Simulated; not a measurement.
# Run report: BaO, field-gradient calculation

- system: BaO (2 atoms in the cell)
- method: DFT, PBE, all-electron PAW with datasets made for the crystal, scalar-relativistic, no spin polarisation

The structure derives from an entry of the Crystallography Open Database. It belongs to a series of runs on one base structure; here: point nuclei, crystal datasets. Figures and captions count atoms from 1; the log counts them from 0 in places.

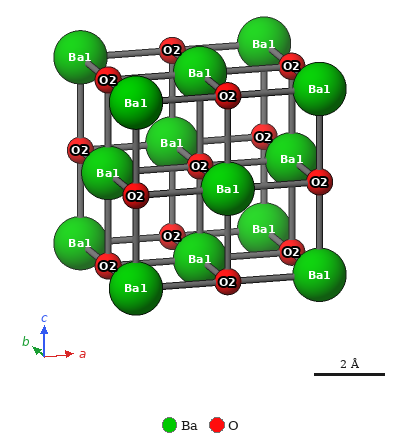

**Figure 1.** The input geometry (ball-and-stick view of the cell 4 times as large as that of the calculation, set on its symmetry axes, seen at an oblique angle; atoms are numbered from 1 in the order of the input). An atom can appear more than once, as a periodic image.

Input:
```yaml
crystal:
  lattice:
    - [0.0, 2.75, 2.75]
    - [2.75, 0.0, 2.75]
    - [2.75, 2.75, 0.0]
  atoms:
    - { symbol: Ba, position: [0.0, 0.0, 0.0] }
    - { symbol: O, position: [0.5, 0.5, 0.5] }
kpoints:
  mp_grid: { grid: [8, 8, 8] }
scf:
  occupations: { method: fermi_dirac, width: 0.02 }
hamiltonian:
  xc: pbe
  pseudopotentials: { kind: all_electron, datasets: crystal, nuclear_model: point }
output:
  forces: true
  stress: true
  eigenvalues: true
  efg: { contact_densities: true }
```

Hardware: 1 thread of Arm Neoverse V1, 24 GiB of memory available, shared host.

Command:
```bash
dft run input.yaml --threads 1 --pin off --max-ram 2048MiB --backend cpu --events-out ev --progress --plain --runs-dir out
```

What the program printed:
```
hamiltonian.pseudopotentials.datasets: crystal makes datasets for this crystal and solves the spheres of its atoms anew in each pass: cutoff 320.0 eV, the density's 1280.0 eV; recipe 562ce9e10931.33, for an error of 0.50 meV an atom under PBE, 1.0 meV for the cell; an energy difference from a run of another recipe may be off by several times the error for the cell, under r2SCAN by more, where some 0.1 meV an atom stays at smaller errors; O in spheres of 1.371 Å, 6 of its electrons in bands; Ba in spheres of 1.376 Å, 10 of its electrons in bands
Ba: output.efg is read without spin–orbit coupling, which moves field gradients at and beside such atoms by some per cent and up to a factor of two; PAW files take it under magnetization.noncollinear and magnetization.spin_orbit
Engine: dft, aarch64-unknown-linux-gnu
Pseudopotentials: kind: all_electron
Pseudopotential: Ba, paw, valence charge 10, recommended cutoff 320 eV (normal), crystal/all_electron/pbe/scalar/Ba, Koelling and Harmon's equation, point nucleus
Pseudopotential: O, paw, valence charge 6, recommended cutoff 320 eV (normal), crystal/all_electron/pbe/scalar/O, Koelling and Harmon's equation, point nucleus
Functional definition: PBE
  parameter kappa = 0.804
  parameter beta = 0.06672455060314922
  exchange = pbe_x(kappa = kappa, mu = beta*pi^2/3)
  correlation = pbe_c(beta = beta)
Crystal: 2 atoms, lattice volume = 41.594 Å³
Basis set: ecut = 320 eV, 537 PW (Γ), exchange–correlation on 48×48×48 points (8 copies of the dense FFT grid, shifted against one another)
Bands: 12, of which v1, the nominal top of the filled ones, is band 8 counted from 1 (7 counted from 0)
Symmetry: 48 space group operations
Space group: Fm-3m (ITA 225), of the structure as read, at distance tolerance 3.5e-5 Å
k-points: 29 of 512
Non-local potential: Ba, projectors of the file, l = 0: 2, l = 1: 2, l = 2: 2, l = 3: 2
Non-local potential: O, projectors of the file, l = 0: 2, l = 1: 2
PAW form: soft (Blöchl's): semilocal exchange-correlation on the pseudo side does not see the compensation charge
PAW one-centre angular grid: Ba, 194 points (default); XC on its mesh's 1009 points in the sphere
PAW one-centre angular grid: O, 110 points (default); XC on its mesh's 1009 points in the sphere
Initial density: superposition of atomic densities (neutral atoms: chi_scale 0, normalization atom)
Initial wavefunctions: pseudopotential atomic-orbital guess
Functional: x = pbe(κ = 0.804, μ = 0.2195149727645171), c = pbe(β = 0.06672455060314922)
iter 1 solved again at ethr=5.60e-2 eV; its pass at ethr=1.00e-1 eV (dr2=8.95e0 eV) is discarded
SCF iter   1: F=—  HF=-223435.034473 eV  |F-HF|=—  |Δ(HF+E_count)|=         —  Δρ=1.21e-1  dr2=9.01e0  ethr=5.60e-2  ⟨swp⟩=2.5  Hψ=2015  notcnv=0
preconditioner: auto → none  [insulator: Δε(μ)=5.088 eV  Ē_g=16.767 eV  σ=0.020 eV  W_gap=1.00  n_scr=14 (ndim 8)  ℏωp=23.0 eV  f_vac=0.000  D(μ)=0.00/eV (n_scr^D=0)  ε∞_Penn≈2.9]
SCF iter   2: F=—  HF=-223434.826715 eV  |F-HF|=—  |Δ(HF+E_count)|=   2.08e-1  Δρ=1.44e-1  dr2=1.02e1  ethr=5.60e-2  ⟨swp⟩=4.6  Hψ=1060  notcnv=0  defer=4
iter 3 solved again at ethr=1.50e-3 eV; its pass at ethr=5.60e-2 eV (dr2=2.40e-1 eV) is discarded
SCF iter   3: F=—  HF=-223432.440598 eV  |F-HF|=—  |Δ(HF+E_count)|=    2.39e0  Δρ=1.82e-2  dr2=2.50e-1  ethr=1.50e-3  ⟨swp⟩=3.7  Hψ=1665  notcnv=2  defer=10
SCF iter   4: F=—  HF=-223432.629562 eV  |F-HF|=—  |Δ(HF+E_count)|=   1.89e-1  Δρ=3.69e-2  dr2=8.16e-1  ethr=1.50e-3  ⟨swp⟩=4.8  Hψ=1128  notcnv=0  defer=2  recentre
SCF iter   5: F=—  HF=-223432.436537 eV  |F-HF|=—  |Δ(HF+E_count)|=   1.93e-1  Δρ=6.30e-3  dr2=1.06e-2  ethr=1.50e-3  ⟨swp⟩=4.2  Hψ=1022  notcnv=0  defer=1
SCF iter   6: F=—  HF=-223432.446135 eV  |F-HF|=—  |Δ(HF+E_count)|=   9.60e-3  Δρ=5.56e-3  dr2=1.58e-2  ethr=6.61e-5  ⟨swp⟩=4.0  Hψ=1080  notcnv=0  defer=3
SCF iter   7: F=—  HF=-223432.443393 eV  |F-HF|=—  |Δ(HF+E_count)|=   2.74e-3  Δρ=2.80e-3  dr2=5.10e-3  ethr=6.61e-5  ⟨swp⟩=2.9  Hψ=731  notcnv=0  defer=1
SCF iter   8: F=—  HF=-223432.442722 eV  |F-HF|=—  |Δ(HF+E_count)|=   6.71e-4  Δρ=1.87e-4  dr2=1.18e-5  ethr=3.19e-5  ⟨swp⟩=3.6  Hψ=824  notcnv=0  defer=5
SCF iter   9: F=—  HF=-223432.442747 eV  |F-HF|=—  |Δ(HF+E_count)|=   2.46e-5  Δρ=1.09e-4  dr2=4.73e-6  ethr=7.39e-8  ⟨swp⟩=4.6  Hψ=1247  notcnv=0  defer=3
SCF iter  10: F=—  HF=-223432.442746 eV  |F-HF|=—  |Δ(HF+E_count)|=   9.63e-7  Δρ=7.44e-5  dr2=3.54e-6  ethr=2.96e-8  ⟨swp⟩=3.0  Hψ=706  notcnv=0  defer=2
SCF iter  11: F=—  HF=-223432.442745 eV  |F-HF|=—  |Δ(HF+E_count)|=   6.52e-7  Δρ=2.11e-5  dr2=1.95e-7  ethr=2.21e-8  ⟨swp⟩=3.1  Hψ=670  notcnv=0  defer=2
SCF iter  12: F=-223432.442745 eV  HF=-223432.442745 eV  |F-HF|=1.40e-8  |Δ(HF+E_count)|=   5.70e-8  Δρ=6.00e-6  dr2=1.65e-8  ethr=1.22e-9  ⟨swp⟩=3.1  Hψ=675  notcnv=0  defer=2
SCF 1 converged in 12 iterations: F = -223432.442745 eV  dr2 = 1.65e-8
  Residual-converged pass: ⟨swp⟩=5.0  Hψ=1189  notcnv=0  max |occ|·‖R‖ = 4.8e-6 eV (tolerance 5.3e-6 eV)  dr2=1.46e-8  dr2_onsite=8.73e-9  max |Δocc| = 0.0e0
  greatest PAW one-centre occupation: 0.977 electrons in one spin orbital (limit 2), on the O atom at site 1 (counted from 0), in its partial waves of l = 0
```

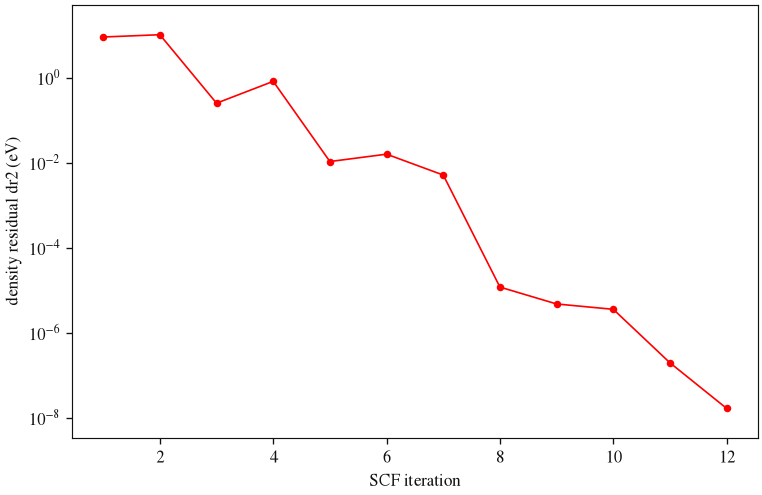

**Figure 2.** Convergence of the self-consistent field: density residual dr2 against the SCF iteration. The residual comes down, with one marked jump up, by a factor of about 3, at step 4.

```
SCF converged after 12 iterations
Free energy (F): -223432.442745 eV
Harris-Foulkes:  -223432.442745 eV  (|F-HF|=1.40e-8)
Internal energy: -223432.442745 eV  (E = F + TS)
E sigma→0 (E₀):  -223432.442745 eV
Past the cutoff: the bands carry plane waves up to 1.75 times it, of which those up to 1.5 times it add -0.000086 eV an atom, each by itself; the spheres take 0.000045 eV an atom off the energy for waves past 1.75 times it
By the cutoff:   a pressure is off by up to 0.004 GPa (1.2 times the spheres' own share and the shells' term, over an atom's volume, and 0.004 GPa: a bound that held against runs at twice the plane waves)
Past the cutoffs: a stress includes 0.0008 GPa for waves and charges beyond them, in addition to the slope of what the spheres take
In the spheres:  the bands' charges fall short by 2.0e-6 e at most (sound up to 1e-3)
Fermi energy:    12.670352 eV
--- Per-component energies (eV) ---
  E_band       = 34.359400
  E_kinetic    = 272.702669
  E_local      = -291.003151  (includes V_loc(G=0)·N_el)
  E_nonlocal   = -85.509698
  E_hartree    = 179.423640
  E_xc         = -170.072760
  E_vxc        = -213.486906  (∫ρ·V_xc dr)
  E_paw        = -223867.237140  (= ΣΔE_a)
  E_vpaw       = -1523.879582  (= ΣTr[D̂ρ^β])
  E_ewald      = -987.434990
  E_smearing   = -0.000000  (= −TS)
  E_closure    = 1516.688685  (closes the sum)
  Σ components = -223432.442745   (vs F -223432.442745, Δ=0.00e0)
  The terms above E_closure are by the made datasets' own strengths, without shells solved beside the bands.
--- Forces (eV/Å), atoms counted from 1 ---
  atom   1  Ba    -0.00000000     0.00000000    -0.00000000
  atom   2  O      0.00000000    -0.00000000     0.00000000
  max |Σ_I F_I| component: 3.29e-30 eV/Å
--- Stress (GPa, compression-positive) ---
        3.027344       0.000000       0.000000
        0.000000       3.027344       0.000000
        0.000000       0.000000       3.027344
  P = ⅓ Tr σ = 3.0273 GPa (30.273 kbar)
--- PAW observables at the nuclei: V_zz in 10²¹ V/m², potentials from the cell's mean, atoms counted from 1 ---
  atom   1  Ba V_zz =    -0.000000   η = 0.0000   by run symmetry: forbidden
            electrostatic potential = -9626.991061 V   contact ρ = 2228745.104311 e/Å³
  atom   2  O  V_zz =    -0.000000   η = 0.0000   by run symmetry: forbidden
            electrostatic potential = -628.002133 V   contact ρ = 2162.019450 e/Å³
--- Band table (eV; the first three rows and the last of 29) ---
  k-point 0: bands = ["-14.1379", "-3.3961", "1.3912", "1.3912", "1.3912", "11.1720", "11.1720", "11.1720", "15.3732", "16.4163"]
  k-point 1: bands = ["-14.0983", "-3.5095", "1.3511", "1.3723", "1.3723", "10.8616", "10.9879", "10.9879", "15.9829", "16.2316"]
  k-point 2: bands = ["-14.0001", "-3.7843", "1.2606", "1.3278", "1.3278", "10.2746", "10.5915", "10.5915", "16.0585", "17.4191"]
  k-point 28: bands = ["-13.7739", "-3.8057", "0.2594", "0.2594", "1.3156", "10.2472", "11.4516", "11.4516", "16.2080", "16.2080"]
```

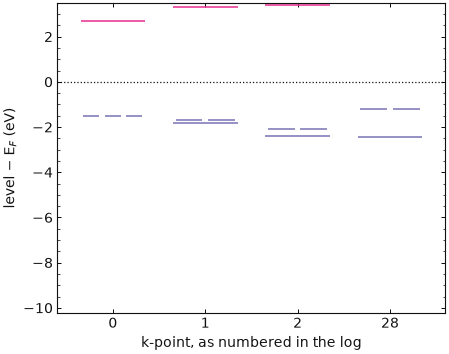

**Figure 3.** Kohn–Sham levels near the Fermi level (dotted) at the few k-points that the log prints; levels within 0.02 eV of each other stand side by side. Among these points the highest filled and lowest empty levels are 3.92 eV apart; the gap on the full mesh, 1.97 eV, has an edge at a point that isn't printed.

Key numbers:

```json
{"quantity": "outcome", "value": "converged"}
{"quantity": "space group (tolerance 0.01 Å)", "value": "Fm-3m (225)"}
{"quantity": "electrons in bands (core shells apart)", "value": "16"}
{"quantity": "free energy", "value": "−223432.4427 eV"}
{"quantity": "Fermi energy", "value": "12.670 eV"}
{"quantity": "gap on the k-point mesh", "value": "1.97 eV"}
{"quantity": "pressure", "value": "3.03 GPa"}
{"quantity": "field gradient V_zz (10²¹ V/m²)", "value": "zero at all sites"}
{"quantity": "largest force (length of the vector)", "value": "under 0.001 eV/Å"}
{"quantity": "wall time", "value": "6.2 s"}
{"quantity": "peak memory", "value": "0.43 GiB"}
```

Warnings of the run: the field gradients leave out spin–orbit coupling.
